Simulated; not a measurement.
# NiSb: single-point calculation

System: NiSb (4 atoms in the cell).
Method: DFT, PBE, plane waves, PAW, no spin polarisation.

The structure derives from an entry of the Crystallography Open Database. Figures and captions count atoms from 1; the log counts them from 0 in places.

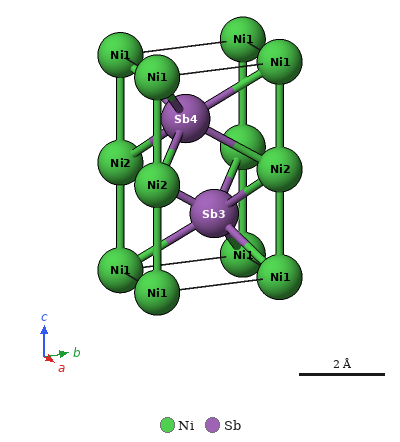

The input geometry (ball-and-stick view of the cell of the calculation, seen slightly off an axis; atoms are numbered from 1 in the order of the input).

### Input file
```yaml
crystal:
  lattice:
    - [3.928, 0.0, 0.0]
    - [-1.964, 3.4017477861, 0.0]
    - [0.0, 0.0, 5.12]
  atoms:
    - { symbol: Ni, position: [0.0, 0.0, 0.0] }
    - { symbol: Ni, position: [0.0, 0.0, 0.5] }
    - { symbol: Sb, position: [0.3333333333, 0.6666666667, 0.25] }
    - { symbol: Sb, position: [0.6666666667, 0.3333333333, 0.75] }
kpoints:
  mp_grid: { grid: [10, 10, 7] }
scf:
  occupations: { method: fermi_dirac, width: 0.05 }
  lower_state_search: "off"
hamiltonian:
  xc: pbe
  pseudopotentials: { kind: paw }
output:
  forces: true
  stress: true
  eigenvalues: true
basis:
  ecutrho_ratio: 9
```

Command:
```bash
dft run input.yaml --threads 2 --pin off --max-ram 6144MiB --backend cpu --events-out ev --progress --plain --runs-dir out
```

### Log
```
Engine: dft, aarch64-unknown-linux-gnu
Pseudopotentials: kind: paw
Pseudopotential: Ni, paw, valence charge 18, recommended cutoff 420 eV (normal), Ni.paw
Pseudopotential: Sb, paw, valence charge 15, recommended cutoff 420 eV (normal), Sb.paw
Functional definition: PBE
  parameter kappa = 0.804
  parameter beta = 0.06672455060314922
  exchange = pbe_x(kappa = kappa, mu = beta*pi^2/3)
  correlation = pbe_c(beta = beta)
Crystal: 4 atoms, lattice volume = 68.414 Å³
Basis set: ecut = 420 eV, 1385 PW (Γ), exchange–correlation on 80×80×108 points (8 copies of the dense FFT grid, shifted against one another)
Bands: 40, of which v1, the nominal top of the filled ones, is band 33 counted from 1 (32 counted from 0)
Symmetry: 24 space group operations
Space group: P63/mmc (ITA 194), of the structure as read, at distance tolerance 4.1e-5 Å
k-points: 56 of 700
Non-local potential: Ni, projectors of the file, l = 0: 3, l = 1: 2, l = 2: 3, l = 3: 1
Non-local potential: Sb, projectors of the file, l = 0: 2, l = 1: 2, l = 2: 2, l = 3: 2
PAW form: soft (Blöchl's): semilocal exchange-correlation on the pseudo side does not see the compensation charge
PAW one-centre angular grid: Ni, 590 points (default); XC on 64 Gauss nodes
PAW one-centre angular grid: Sb, 590 points (default); XC on 64 Gauss nodes
Initial density: superposition of atomic densities (neutral atoms: chi_scale 0, normalization atom), corrected by the library's trained network
Initial wavefunctions: pseudopotential atomic-orbital guess
Functional: x = pbe(κ = 0.804, μ = 0.2195149727645171), c = pbe(β = 0.06672455060314922)
SCF iter   1: F=—  HF=-24649.436152 eV  |F-HF|=—  |Δ(HF+E_count)|=         —  Δρ=4.95e-3  dr2=8.85e-3  ethr=1.77e-3  ⟨swp⟩=6.5  Hψ=8954  notcnv=0  defer=2
preconditioner: auto → Kerker (q_TF=auto, 2.712 Å⁻¹)  [metal: Δε(μ)=0.011 eV  Ē_g=18.164 eV  σ=0.050 eV  W_gap=0.06  n_scr=22 (ndim 8)  ℏωp=31.7 eV  f_vac=0.007  D(μ)=2.30/eV (n_scr^D=22)]
SCF iter   2: F=—  HF=-24649.435336 eV  |F-HF|=—  |Δ(HF+E_count)|=   8.15e-4  Δρ=1.67e-3  dr2=1.01e-3  ethr=1.34e-5  ⟨swp⟩=2.1  Hψ=4045  notcnv=0  defer=24
SCF iter   3: F=—  HF=-24649.435341 eV  |F-HF|=—  |Δ(HF+E_count)|=   4.34e-6  Δρ=6.20e-4  dr2=2.55e-4  ethr=1.53e-6  ⟨swp⟩=1.3  Hψ=2405  notcnv=0  defer=24
SCF iter   4: F=—  HF=-24649.435344 eV  |F-HF|=—  |Δ(HF+E_count)|=   3.25e-6  Δρ=1.24e-4  dr2=1.53e-5  ethr=3.86e-7  ⟨swp⟩=1.2  Hψ=2201  notcnv=0  defer=24
SCF iter   5: F=—  HF=-24649.435344 eV  |F-HF|=—  |Δ(HF+E_count)|=   2.76e-7  Δρ=4.99e-5  dr2=9.81e-7  ethr=2.32e-8  ⟨swp⟩=2.0  Hψ=2923  notcnv=0  defer=24
SCF iter   6: F=-24649.435344 eV  HF=-24649.435344 eV  |F-HF|=4.18e-8  |Δ(HF+E_count)|=   1.24e-7  Δρ=9.06e-6  dr2=7.21e-8  ethr=1.52e-10  ⟨swp⟩=7.4  Hψ=11115  notcnv=0
SCF 1 converged in 6 iterations: F = -24649.435344 eV  dr2 = 7.21e-8
  greatest PAW one-centre occupation: 1.001 electrons in one spin orbital (limit 2), on the Ni atom at site 1 (counted from 0), in its partial waves of l = 1
```

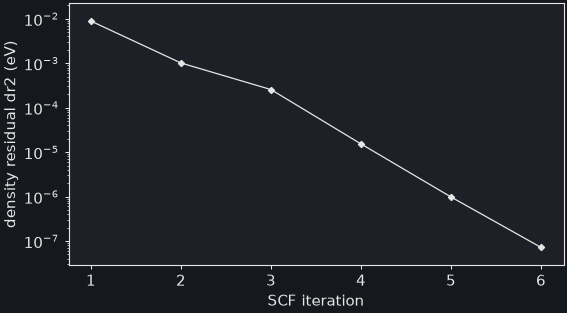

Convergence of the self-consistent field: density residual dr2 against the SCF iteration. The residual falls at every step.

```
SCF converged after 6 iterations
Free energy (F): -24649.435344 eV
Harris-Foulkes:  -24649.435344 eV  (|F-HF|=4.18e-8)
Internal energy: -24649.416388 eV  (E = F + TS)
E sigma→0 (E₀):  -24649.425866 eV
Entropy (-TS):   -0.018955 eV (-4.739 meV/atom)
Fermi energy:    15.301012 eV
--- Per-component energies (eV) ---
  E_band       = -861.657870
  E_kinetic    = 988.361628
  E_local      = -11073.972870  (includes V_loc(G=0)·N_el)
  E_nonlocal   = 2007.491048
  E_hartree    = 4846.685945
  E_xc         = -448.595320
  E_vxc        = -414.350414  (∫ρ·V_xc dr)
  E_paw        = -12422.977483  (= ΣΔE_a)
  E_vpaw       = -2062.543174  (= ΣTr[D̂ρ^β])
  E_aug_tail   = 0.000076  (compensation charges beyond the density's cutoff)
  E_ewald      = -8546.409412
  E_smearing   = -0.018955  (= −TS)
  E_closure    = -0.000000  (closes the sum)
  Σ components = -24649.435344   (vs F -24649.435344, Δ=0.00e0)
--- Forces (eV/Å), atoms counted from 1 ---
  atom   1  Ni     0.00000000     0.00000000     0.00000000
  atom   2  Ni    -0.00000000     0.00000000     0.00000000
  atom   3  Sb     0.00000000    -0.00000000    -0.00000000
  atom   4  Sb    -0.00000000     0.00000000     0.00000000
  max |Σ_I F_I| component: 4.63e-18 eV/Å
--- Stress (GPa, compression-positive) ---
        4.037245       0.000000       0.000000
        0.000000       4.037245       0.000000
        0.000000       0.000000       3.600384
  P = ⅓ Tr σ = 3.8916 GPa (38.916 kbar)
--- Band table (eV; the first three rows and the last of 56) ---
  k-point 0: bands = ["-87.9821", "-87.9743", "-48.4201", "-48.4201", "-48.4119", "-48.4119", "-48.4039", "-48.3164", "-13.9541", "-13.9541", "-13.9341", "-13.9173", "-13.8995", "-13.8995", "-13.8995", "-13.8995", "-13.8938", "-13.8938", "2.3033", "6.8763", "9.0413", "11.3704", "11.3704", "12.1343", "12.7329", "12.7329", "13.1995", "13.1995", "13.9833", "13.9833", "15.2970", "15.8918", "15.8918", "17.8178", "17.8178", "18.4614", "19.3637", "20.6350", "21.7839", "21.7839"]
  k-point 1: bands = ["-87.9817", "-87.9747", "-48.4197", "-48.4197", "-48.4123", "-48.4123", "-48.3995", "-48.3208", "-13.9527", "-13.9527", "-13.9331", "-13.9180", "-13.9072", "-13.9072", "-13.8979", "-13.8979", "-13.8890", "-13.8890", "2.4200", "6.1926", "9.8415", "11.4396", "11.4396", "12.2045", "12.7778", "12.7778", "13.0834", "13.0834", "13.8466", "13.8466", "15.1932", "16.1288", "16.1288", "17.8074", "17.8074", "18.6662", "18.7527", "20.8095", "21.5451", "21.5451"]
  k-point 2: bands = ["-87.9807", "-87.9758", "-48.4186", "-48.4186", "-48.4135", "-48.4135", "-48.3875", "-48.3329", "-13.9482", "-13.9482", "-13.9305", "-13.9201", "-13.9188", "-13.9188", "-13.8941", "-13.8941", "-13.8859", "-13.8859", "2.7687", "5.1128", "11.1928", "11.6413", "11.6413", "12.3834", "12.7647", "12.7647", "12.9064", "12.9064", "13.5917", "13.5917", "15.0145", "16.6465", "16.6465", "17.5079", "17.7505", "17.7505", "19.2369", "21.0041", "21.1485", "21.1485"]
  k-point 55: bands = ["-87.9791", "-87.9773", "-48.4173", "-48.4172", "-48.4154", "-48.4154", "-48.3699", "-48.3505", "-13.9445", "-13.9439", "-13.9382", "-13.9190", "-13.9024", "-13.9010", "-13.8927", "-13.8915", "-13.8888", "-13.8866", "5.6053", "5.7622", "9.5513", "9.6344", "10.1756", "10.8043", "12.5222", "12.5572", "13.1024", "13.2998", "13.3185", "13.4097", "13.8234", "13.8714", "14.0676", "14.2041", "18.9581", "19.4878", "22.2920", "22.5141", "22.9198", "23.1550"]
```

### Key numbers

| quantity | value |
| --- | --- |
| outcome | converged |
| space group (tolerance 0.01 Å) | P6₃/mmc (194) |
| electrons treated | 66 |
| free energy | −24649.4353 eV |
| Fermi energy | 15.301 eV |
| pressure | 3.89 GPa |
| largest force (length of the vector) | under 0.001 eV/Å |
| hardware | 2 threads of Arm Neoverse V2, 24 GiB of memory available, shared host |
| wall time | 3.1 s (CPU time 6 s) |
| peak memory | 0.47 GiB |

### Remarks

Settings chosen away from the usual ones: basis.ecutrho_ratio = 9. The run has no spin polarisation, so a magnetic state may lie lower.
